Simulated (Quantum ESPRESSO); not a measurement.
# Monolayer H-WS2: surface electronic structure, part 5 of 7

How far below the vacuum do the levels of monolayer H-WS2 lie, and where along the normal do they sit?

What experiments report for this system:
- Spin–orbit splitting, valence band splitting at K: 0.42 eV (k-resolved PEEM (microARPES), EDC fits; transferred single layer on hBN flake, annealed in UHV). “Imaging microscopic electronic contrasts at the interface of single-layer WS2 with oxide and boron nitride substrates”, 2019, arxiv:1903.10400.
- Band energy, valence band maximum at K above the local valence band maximum at Gamma: 0.2 eV (k-resolved PEEM (microARPES), EDC fits; transferred single layer; same offset found on SiO2, TiO2 and hBN; one value quoted for all three substrates (hBN, SiO2, TiO2); bands strongly broadened on the oxides). “Imaging microscopic electronic contrasts at the interface of single-layer WS2 with oxide and boron nitride substrates”, 2019, arxiv:1903.10400.
- Band energy, top valence band at Gamma, binding energy below Fermi level: 1.91 eV (nanoARPES, EDC fit; single-layer region next to bilayer WS2 on bilayer graphene/SiC; 300 K; Additional peak between bilayer WS2 bands, attributed to a single-layer region; positions vary up to 70 meV; relative to Fermi level). “Nanoscale mapping of quasiparticle band alignment”, 2019, pmc:6650412.

Quantum ESPRESSO 7.5; DFT, PBEsol, plane waves, ultrasoft GBRV pseudopotentials, scalar-relativistic (the session's first sound run).

So far, gap on the k-mesh (eV): step 2 (the crystal that the slab is cut from) 1.30; step 3 (relaxing the atoms) 1.97.

## (6) Projected DOS and spectra (continued)

The intensity has structure finer than the step of the table below, so its rows give means over 1 eV, whole bins alone (the curve runs from -16.7 to 1.45 eV). Peaks (eV: height): S K-beta -2.0: 99.9; S K-beta, E along x -2.0: 83.7; S K-beta, E along y -2.0: 83.7; S K-beta, E along z -4.3: 92.6, -2.0: 132; S L2,3 -12.6: 100.0, -4.4: 18.9.

Shapes are the site's partial DOS without matrix elements, which overweights lines from ligand s bands. The intensity by emission energy less the core level's binding energy, zero at the valence-band maximum; means over each step; values in % of the unpolarised maximum:

| emission energy less the core level's binding energy (eV) | S K-beta | S K-beta, E along x | S K-beta, E along y | S K-beta, E along z | S L2,3 | W L-beta5 |
| --- | --- | --- | --- | --- | --- | --- |
| -16 | 0.698 | 0.648 | 0.648 | 0.796 | 6.08 | 10.7 |
| -15 | 1.07 | 0.968 | 0.968 | 1.28 | 16.0 | 13.6 |
| -14 | 1.64 | 1.50 | 1.50 | 1.91 | 37.6 | 17.1 |
| -13 | 2.19 | 2.01 | 2.01 | 2.58 | 84.6 | 20.4 |
| -12 | 2.02 | 1.86 | 1.86 | 2.34 | 60.5 | 22.5 |
| -11 | 1.87 | 1.83 | 1.83 | 1.95 | 15.0 | 24.0 |
| -10 | 2.38 | 2.41 | 2.41 | 2.32 | 5.78 | 26.6 |
| -9 | 3.66 | 3.79 | 3.79 | 3.40 | 3.18 | 31.9 |
| -8 | 7.13 | 7.59 | 7.59 | 6.22 | 2.24 | 41.1 |
| -7 | 21.1 | 23.2 | 23.2 | 17.0 | 3.06 | 54.3 |
| -6 | 50.5 | 55.3 | 55.3 | 40.9 | 6.20 | 69.8 |
| -5 | 63.2 | 61.9 | 61.9 | 65.9 | 11.1 | 84.1 |
| -4 | 76.5 | 72.2 | 72.2 | 85.2 | 12.3 | 94.5 |
| -3 | 78.8 | 78.4 | 78.4 | 79.7 | 4.99 | 99.5 |
| -2 | 94.6 | 80.2 | 80.2 | 123 | 7.99 | 97.9 |
| -1 | 62.9 | 55.5 | 55.5 | 77.8 | 3.68 | 88.9 |
| 0 | 21.3 | 19.3 | 19.3 | 25.3 | 1.03 | 72.2 |

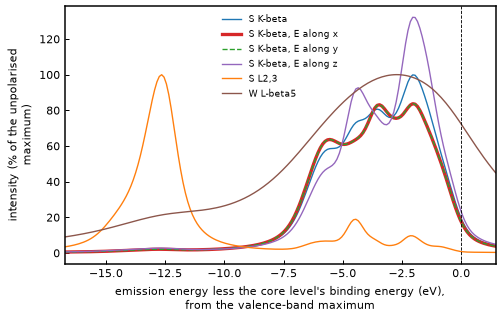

Intensity against emission energy less the core level's binding energy.

Shapes are the site's partial DOS without matrix elements, which overweights lines from ligand s bands. Emission peaks, by row:

| line | energy (eV) | height (%) |
| --- | --- | --- |
| S K-beta | -3.522 | 80.68 |
| S K-beta | -2.022 | 100 |
| S K-beta, E along x | -5.572 | 63.65 |
| S K-beta, E along x | -3.472 | 83.18 |
| S K-beta, E along x | -2.022 | 83.77 |
| S K-beta, E along y | -5.572 | 63.65 |
| S K-beta, E along y | -3.472 | 83.18 |
| S K-beta, E along y | -2.022 | 83.77 |
| S K-beta, E along z | -4.372 | 92.71 |
| S K-beta, E along z | -2.022 | 132.4 |
| S L2,3 | -12.67 | 100 |
| S L2,3 | -4.472 | 18.97 |
| S L2,3 | -2.122 | 9.715 |
| W L-beta5 | -2.722 | 100 |

The spectra weight each projected shell by its atomic cross section (Dirac–Hartree–Slater) and angular factor, for linear light with the analyser at 54.7° from the polarisation. Broadening, on top of any smearing of the DOS itself: a Gaussian of 0.6 eV and a Lorentzian of 0.1 eV plus 0.08 times the binding energy (full widths). Each atom is damped by exp[−depth/(λ cos θ)], θ = 0° from the normal, λ from the universal curve. Curves are cut 10 eV under the photon energy, above any shell that the free atom's threshold puts out of reach, or at the lower edge of the window: 11.2 eV at 21.2 eV, 16.8 eV at 100 eV, 16.8 eV at 1486.7 eV and 16.8 eV at 9251.7 eV. Dipole terms alone, which is rough above 3 keV; no background, satellites or final-state effects.

Share of each shell in the spectrum's area (%), by photon energy:

| shell | 21.2 eV | 100 eV | 1486.7 eV | 9251.7 eV |
| --- | --- | --- | --- | --- |
| S 3s | 0.0 | 20.3 | 24.1 | 29.7 |
| S 3p | 26.2 | 59.4 | 16.7 | 3.9 |
| W 6s | 0.0 | 0.3 | 1.0 | 4.6 |
| W 6p | 0.4 | 0.3 | 1.0 | 3.4 |
| W 5d | 73.4 | 19.8 | 57.1 | 58.3 |

## (7) Bands by layer

The bands are solved at chosen points on the fixed potential, and their plane-wave coefficients give each state's share by layer.

bands.in reads:

```
&control
  calculation = 'bands'
  prefix = 'pes'
  outdir = './tmp'
  pseudo_dir = './pp'
  verbosity = 'high'
/
&system
  ibrav = 0
  nat = 3
  ntyp = 2
  ecutwfc = 40.0
  ecutrho = 200.0
  occupations = 'smearing'
  nbnd = 21
  smearing = 'fd'
  degauss = 0.00147
/
&electrons
  conv_thr = 1.8e-08
  mixing_beta = 0.3
  electron_maxstep = 120
  mixing_mode = 'local-TF'
  diago_full_acc = .true.
/
ATOMIC_SPECIES
S 32.0600 s_pbesol_v1.4.uspp.F.UPF
W 183.8400 w_pbesol_v1.2.uspp.F.UPF
CELL_PARAMETERS angstrom
 3.115323030 -0.000000000 0.000000000
 -1.557661520 2.697948890 0.000000000
 0.000000000 0.000000000 18.127251890
ATOMIC_POSITIONS crystal
S 0.666666670 0.333333330 0.587055030
W 0.333333330 0.666666670 0.500067130
S 0.666666670 0.333333330 0.413079490
K_POINTS crystal
48
 0.33333333 0.33333333 0.00000000 1
 0.31666667 0.31666667 0.00000000 1
 0.30000000 0.30000000 0.00000000 1
 0.28333333 0.28333333 0.00000000 1
 0.26666667 0.26666667 0.00000000 1
 0.25000000 0.25000000 0.00000000 1
 ! [... 40 more points ...]
 0.36666667 0.26666667 0.00000000 1
 0.35000000 0.30000000 0.00000000 1
```

The run is started by

```bash
OMP_NUM_THREADS=1 mpirun -n 4 pw.x -nk 4 -in bands.in > bands.out
```

The log of the run:

```text
[banner, memory and clock lines left out]
Program PWSCF v.7.5 starts

          URL

     Atomic positions and unit cell read from directory:
     ./tmp/pes.save/

     Message from routine setup:
     using ibrav=0 with symmetry is DISCOURAGED, use correct ibrav instead

     G-vector sticks info

     bravais-lattice index     =            0
     lattice parameter (alat)  =       5.8871  a.u.
     unit-cell volume          =    1028.1711 (a.u.)^3
     number of atoms/cell      =            3
     number of atomic types    =            2
     number of electrons       =        26.00
     number of Kohn-Sham states=           21
     kinetic-energy cutoff     =      40.0000  Ry
     charge density cutoff     =     200.0000  Ry
     Exchange-correlation= SLA  PW   PSX  PSC
                           (   1   4  10   8   0   0   0)

     celldm(1)=   5.887107  celldm(2)=   0.000000  celldm(3)=   0.000000
     celldm(4)=   0.000000  celldm(5)=   0.000000  celldm(6)=   0.000000

     crystal axes: (cart. coord. in units of alat)
               a(1) = (   1.000000  -0.000000   0.000000 )
               a(2) = (  -0.500000   0.866025   0.000000 )
               a(3) = (   0.000000   0.000000   5.818739 )

     reciprocal axes: (cart. coord. in units 2 pi/alat)
               b(1) = (  1.000000  0.577350 -0.000000 )
               b(2) = (  0.000000  1.154701 -0.000000 )
               b(3) = ( -0.000000 -0.000000  0.171859 )

     PseudoPot. # 1 for S  read from file:
     ./pp/s_pbesol_v1.4.uspp.F.UPF
     Pseudo is Ultrasoft + core correction, Zval =  6.0
     Generated by new atomic code, or converted to UPF format
     Using radial grid of  907 points,  6 beta functions with:
                l(1) =   0
                l(2) =   0
                l(3) =   1
                l(4) =   1
                l(5) =   2
                l(6) =   2
     Q(r) pseudized with  8 coefficients,  rinner =    1.300   1.300   1.300
                                                       1.300   1.300

     PseudoPot. # 2 for W  read from file:
     ./pp/w_pbesol_v1.2.uspp.F.UPF
     Pseudo is Ultrasoft + core correction, Zval = 14.0
     Generated by new atomic code, or converted to UPF format
     Using radial grid of  923 points,  8 beta functions with:
                l(1) =   0
                l(2) =   0
                l(3) =   0
                l(4) =   1
                l(5) =   1
                l(6) =   2
                l(7) =   2
                l(8) =   3
     Q(r) pseudized with  6 coefficients,  rinner =    1.350   1.350   1.350
                                                       1.350   1.350   1.350
                                                       1.350

     atomic species   valence    mass     pseudopotential
     S                 6.00    32.06000     S ( 1.00)
     W                14.00   183.84000     W ( 1.00)

      6 Sym. Ops. (no inversion) found

                                    s                        frac. trans.

      isym =  1     identity

 cryst.   s( 1) = (     1          0          0      )
                  (     0          1          0      )
                  (     0          0          1      )

 cart.    s( 1) = (  1.0000000 -0.0000000  0.0000000 )
                  (  0.0000000  1.0000000  0.0000000 )
                  (  0.0000000  0.0000000  1.0000000 )

      isym =  2     120 deg rotation - cryst. axis [0,0,1]

 cryst.   s( 2) = (     0          1          0      )
                  (    -1         -1          0      )
                  (     0          0          1      )

 cart.    s( 2) = ( -0.5000000 -0.8660254  0.0000000 )
                  (  0.8660254 -0.5000000  0.0000000 )
                  (  0.0000000  0.0000000  1.0000000 )

      isym =  3     120 deg rotation - cryst. axis [0,0,-1]

 cryst.   s( 3) = (    -1         -1          0      )
                  (     1          0          0      )
                  (     0          0          1      )

 cart.    s( 3) = ( -0.5000000  0.8660254  0.0000000 )
                  ( -0.8660254 -0.5000000  0.0000000 )
                  (  0.0000000  0.0000000  1.0000000 )

      isym =  4     inv. 180 deg rotation - cart. axis [1,0,0]

 cryst.   s( 4) = (    -1          0          0      )
                  (     1          1          0      )
                  (     0          0          1      )

 cart.    s( 4) = ( -1.0000000 -0.0000000  0.0000000 )
                  (  0.0000000  1.0000000  0.0000000 )
                  (  0.0000000  0.0000000  1.0000000 )

      isym =  5     inv. 180 deg rotation - cryst. axis [0,1,0]

 cryst.   s( 5) = (     1          1          0      )
                  (     0         -1          0      )
                  (     0          0          1      )

 cart.    s( 5) = (  0.5000000  0.8660254  0.0000000 )
                  (  0.8660254 -0.5000000  0.0000000 )
                  (  0.0000000  0.0000000  1.0000000 )

      isym =  6     inv. 180 deg rotation - cryst. axis [1,1,0]

 cryst.   s( 6) = (     0         -1          0      )
                  (    -1          0          0      )
                  (     0          0          1      )

 cart.    s( 6) = (  0.5000000 -0.8660254  0.0000000 )
                  ( -0.8660254 -0.5000000  0.0000000 )
                  (  0.0000000  0.0000000  1.0000000 )

   Cartesian axes

     site n.     atom                  positions (alat units)
         1        S      tau(   1) = (   0.5000000   0.2886751   3.4159201  )
         2        W      tau(   2) = (  -0.0000000   0.5773503   2.9097602  )
         3        S      tau(   3) = (   0.5000000   0.2886751   2.4036018  )

   Crystallographic axes

     site n.     atom                  positions (cryst. coord.)
         1        S      tau(   1) = (  0.6666667  0.3333333  0.5870550  )
         2        W      tau(   2) = (  0.3333333  0.6666667  0.5000671  )
         3        S      tau(   3) = (  0.6666667  0.3333333  0.4130795  )

     number of k points=    48  Fermi-Dirac smearing, width (Ry)=  0.0015
                       cart. coord. in units 2pi/alat
        k(    1) = (   0.3333333   0.5773503   0.0000000), wk =   0.0416667
        k(    2) = (   0.3166667   0.5484828   0.0000000), wk =   0.0416667
        k(    3) = (   0.3000000   0.5196152   0.0000000), wk =   0.0416667
        k(    4) = (   0.2833333   0.4907477   0.0000000), wk =   0.0416667
        k(    5) = (   0.2666667   0.4618802   0.0000000), wk =   0.0416667
        k(    6) = (   0.2500000   0.4330127   0.0000000), wk =   0.0416667
        k(    7) = (   0.2333333   0.4041452   0.0000000), wk =   0.0416667
        k(    8) = (   0.2166667   0.3752777   0.0000000), wk =   0.0416667
        k(    9) = (   0.2000000   0.3464102   0.0000000), wk =   0.0416667
        k(   10) = (   0.1833333   0.3175426   0.0000000), wk =   0.0416667
        k(   11) = (   0.1666667   0.2886751   0.0000000), wk =   0.0416667
        k(   12) = (   0.1500000   0.2598076   0.0000000), wk =   0.0416667
        k(   13) = (   0.1333333   0.2309401   0.0000000), wk =   0.0416667
        k(   14) = (   0.1166667   0.2020726   0.0000000), wk =   0.0416667
        k(   15) = (   0.1000000   0.1732051   0.0000000), wk =   0.0416667
        k(   16) = (   0.0833333   0.1443376   0.0000000), wk =   0.0416667
[...]
cryst. coord.
[...]
k(   41) = (   0.4666667   0.0666667   0.0000000), wk =   0.0416667
        k(   42) = (   0.4500000   0.1000000   0.0000000), wk =   0.0416667
        k(   43) = (   0.4333333   0.1333333   0.0000000), wk =   0.0416667
        k(   44) = (   0.4166667   0.1666667   0.0000000), wk =   0.0416667
        k(   45) = (   0.4000000   0.2000000   0.0000000), wk =   0.0416667
        k(   46) = (   0.3833333   0.2333333   0.0000000), wk =   0.0416667
        k(   47) = (   0.3666667   0.2666667   0.0000000), wk =   0.0416667
        k(   48) = (   0.3500000   0.3000000   0.0000000), wk =   0.0416667

     Dense  grid:    49061 G-vectors     FFT dimensions: (  27,  27, 160)

     Smooth grid:    35147 G-vectors     FFT dimensions: (  24,  24, 144)

     Dynamical RAM for                 wfc:       1.41 MB

     Dynamical RAM for     wfc (w. buffer):       1.41 MB

     Dynamical RAM for           str. fact:       1.50 MB

     Dynamical RAM for           local pot:       0.00 MB

     Dynamical RAM for          nlocal pot:       4.16 MB

     Dynamical RAM for                qrad:       5.45 MB

     Dynamical RAM for          rho,v,vnew:       4.92 MB

     Dynamical RAM for           G-vectors:       3.08 MB

     Dynamical RAM for          h,s,v(r/c):       0.08 MB

     Dynamical RAM for          <psi|beta>:       0.02 MB

     Dynamical RAM for                 psi:       2.81 MB

     Dynamical RAM for                hpsi:       2.81 MB

     Dynamical RAM for                spsi:       2.81 MB

     Dynamical RAM for      wfcinit/wfcrot:       2.82 MB

     Dynamical RAM for           addusdens:      71.68 MB

     The potential is recalculated from file :
     ./tmp/pes.save/charge-density

     negative rho (up, down):  6.771E-02 0.000E+00
     Starting wfcs are   21 randomized atomic wfcs

     Band Structure Calculation
     Davidson diagonalization with overlap

     Computing kpt #:     1  of    12 on this pool

     Computing kpt #:     2  of    12 on this pool

     Computing kpt #:     3  of    12 on this pool

     Computing kpt #:     4  of    12 on this pool

     Computing kpt #:     5  of    12 on this pool

     Computing kpt #:     6  of    12 on this pool

     Computing kpt #:     7  of    12 on this pool

     Computing kpt #:     8  of    12 on this pool

     Computing kpt #:     9  of    12 on this pool

     Computing kpt #:    10  of    12 on this pool

     Computing kpt #:    11  of    12 on this pool

     Computing kpt #:    12  of    12 on this pool

     ethr =  6.92E-11,  avg # of iterations = 54.7

     End of band structure calculation

          k = 0.3333 0.5774 0.0000 (  4416 PWs)   bands (ev):

   -73.7289 -38.1333 -38.0930 -37.9662 -12.1229 -12.1146  -5.8896  -5.4179
    -4.5357  -3.7815  -3.2482  -2.3508   0.1428   2.2240   3.3619   4.3460
     6.0595   6.7263   7.3768   9.4478  10.7535

          k = 0.3167 0.5485 0.0000 (  4414 PWs)   bands (ev):

   -73.7290 -38.1410 -38.0831 -37.9664 -12.1372 -12.1213  -5.8683  -5.4763
    -4.4626  -3.7684  -3.2694  -2.3239   0.1010   2.2764   3.3784   4.3101
     6.0210   6.6954   7.4601   9.4245  10.5980

          k = 0.3000 0.5196 0.0000 (  4410 PWs)   bands (ev):

   -73.7294 -38.1528 -38.0640 -37.9675 -12.1830 -12.1418  -5.8025  -5.5916
    -4.2997  -3.7324  -3.3280  -2.2459  -0.0130   2.4100   3.4197   4.2026
     5.9207   6.6875   7.6317   9.3345  10.2157

          k = 0.2833 0.4907 0.0000 (  4414 PWs)   bands (ev):

   -73.7299 -38.1613 -38.0428 -37.9696 -12.2634 -12.1764  -5.6950  -5.6908
    -4.1361  -3.6564  -3.4075  -2.1302  -0.1667   2.5624   3.4720   4.0471
     5.7844   6.7534   7.8345   9.1688   9.7683

          k = 0.2667 0.4619 0.0000 (  4408 PWs)   bands (ev):

   -73.7307 -38.1647 -38.0209 -37.9724 -12.3788 -12.2241  -5.7570  -5.5340
    -4.0461  -3.5035  -3.4898  -1.9926  -0.3262   2.6575   3.5198   3.8894
     5.6364   6.8881   8.0504   8.9411   9.3405

          k = 0.2500 0.4330 0.0000 (  4402 PWs)   bands (ev):

   -73.7318 -38.1622 -37.9992 -37.9761 -12.5268 -12.2835  -5.7686  -5.3348
    -4.0441  -3.5608  -3.2799  -1.8455  -0.4675   2.6412   3.5476   3.7636
     5.4955   7.0772   8.2225   8.6683   9.0002

          k = 0.2333 0.4041 0.0000 (  4406 PWs)   bands (ev):

   -73.7331 -38.1539 -37.9806 -37.9780 -12.7027 -12.3524  -5.7306  -5.0974
    -4.1042  -3.6108  -3.0241  -1.6983  -0.5788   2.5255   3.5429   3.6566
     5.3716   7.3066   8.1581   8.3640   8.8401

          k = 0.2167 0.3753 0.0000 (  4404 PWs)   bands (ev):

   -73.7347 -38.1396 -37.9860 -37.9575 -12.9002 -12.4284  -5.6494  -4.8282
    -4.2075  -3.6317  -2.7605  -1.5582  -0.6591   2.3697   3.5017   3.5343
     5.2630   7.5393   7.8914   8.0420   8.6416

          k = 0.2000 0.3464 0.0000 (  4406 PWs)   bands (ev):

[...]
5.1576   7.4577   7.7161   7.8939   8.3531

          k = 0.1833 0.3175 0.0000 (  4404 PWs)   bands (ev):

[...]
5.0394   7.1341   7.3968   8.0287   8.1480

          k = 0.1667 0.2887 0.0000 (  4400 PWs)   bands (ev):

[...]
4.8957   6.8119   7.0910   7.7527   8.3390

          k = 0.1500 0.2598 0.0000 (  4384 PWs)   bands (ev):

[...]
4.7220   6.5104   6.8033   7.4798   8.4764

          k = 0.1333 0.2309 0.0000 (  4370 PWs)   bands (ev):

[...]
4.5209   6.2348   6.5371   7.2254   8.4855

          k = 0.1167 0.2021 0.0000 (  4358 PWs)   bands (ev):

[...]
4.3003   5.9874   6.2955   6.9906   8.2709

          k = 0.1000 0.1732 0.0000 (  4356 PWs)   bands (ev):

[...]
4.0709   5.7693   6.0814   6.7738   7.8723

          k = 0.0833 0.1443 0.0000 (  4334 PWs)   bands (ev):

[...]
3.8454   5.5805   5.8972   6.5696   7.4253

[...]
k = 0.4667 0.3464 0.0000 (  4402 PWs)   bands (ev):

[...]
4.7453   5.4774   8.0874   8.2475   9.3554

          k = 0.4500 0.3753 0.0000 (  4412 PWs)   bands (ev):

[...]
4.5794   5.5826   8.4850   8.4982   9.3743

          k = 0.4333 0.4041 0.0000 (  4422 PWs)   bands (ev):

[...]
4.8309   5.7241   8.7473   8.9752   9.3947

          k = 0.4167 0.4330 0.0000 (  4424 PWs)   bands (ev):

[...]
5.1147   5.8958   8.8116   9.3947   9.4860

          k = 0.4000 0.4619 0.0000 (  4436 PWs)   bands (ev):

   -73.7300 -38.1913 -38.0098 -37.9702 -12.2691 -12.1915  -6.0096  -5.6391
    -4.2628  -3.3908  -3.0712  -2.1578  -0.2002   2.7673   3.7290   4.0522
     5.4044   6.0896   8.5173   9.4121   9.7298

          k = 0.3833 0.4907 0.0000 (  4434 PWs)   bands (ev):

   -73.7296 -38.1755 -38.0354 -37.9686 -12.2148 -12.1621  -5.8250  -5.7353
    -4.2664  -3.4157  -3.3555  -2.2122  -0.0959   2.5849   3.5619   4.1506
     5.6704   6.2947   8.1335   9.4162  10.0539

          k = 0.3667 0.5196 0.0000 (  4428 PWs)   bands (ev):

   -73.7293 -38.1586 -38.0605 -37.9673 -12.1680 -12.1374  -5.8157  -5.6397
    -4.3369  -3.6540  -3.3090  -2.2743   0.0135   2.4092   3.4466   4.2437
     5.8825   6.4956   7.7693   9.4229  10.3685

          k = 0.3500 0.5485 0.0000 (  4410 PWs)   bands (ev):

   -73.7290 -38.1420 -38.0822 -37.9663 -12.1353 -12.1207  -5.8700  -5.4838
    -4.4653  -3.7591  -3.2665  -2.3279   0.1049   2.2756   3.3818   4.3163
     6.0159   6.6608   7.4872   9.4370  10.6316

     XML data file, pseudopotentials, collected wavefunctions

                                        0.00s GPU  (     649 calls)
```

Wall time 18 s (4 MPI ranks of Arm Neoverse V2, shared host).

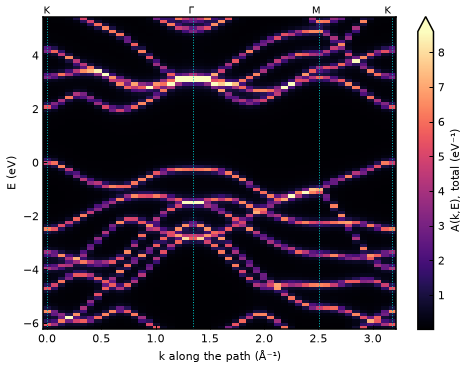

A(k,E), total over k along the path and E. Zero: valence-band maximum.

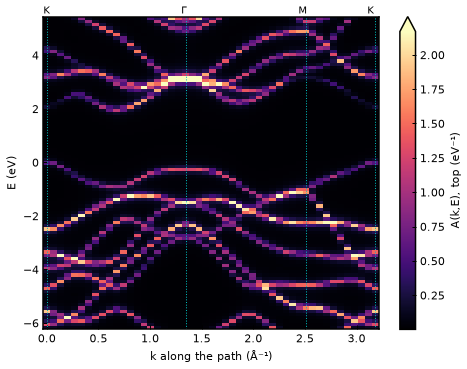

A(k,E), top over k along the path and E. Zero: valence-band maximum.

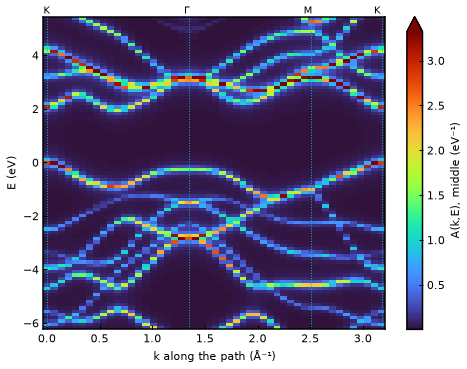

A(k,E), middle over k along the path and E. Zero: valence-band maximum.

(Continued in part 6 of 7.)

[Logs are printed without paths, hosts, clocks, repeated set-up lines and the standing remarks that a program may print on its own settings, such as how far it seeks lower states.]

[Hosts, paths, dates, database ids (printed as entryN), source tags and the programs' standing remarks are cut or masked in the printed files.]

[Maps of the electrostatic potential energy from the unnamed code leave out the sawtooth potential of an applied field or a dipole correction, so their vacuum need not be flat; work functions include it.]
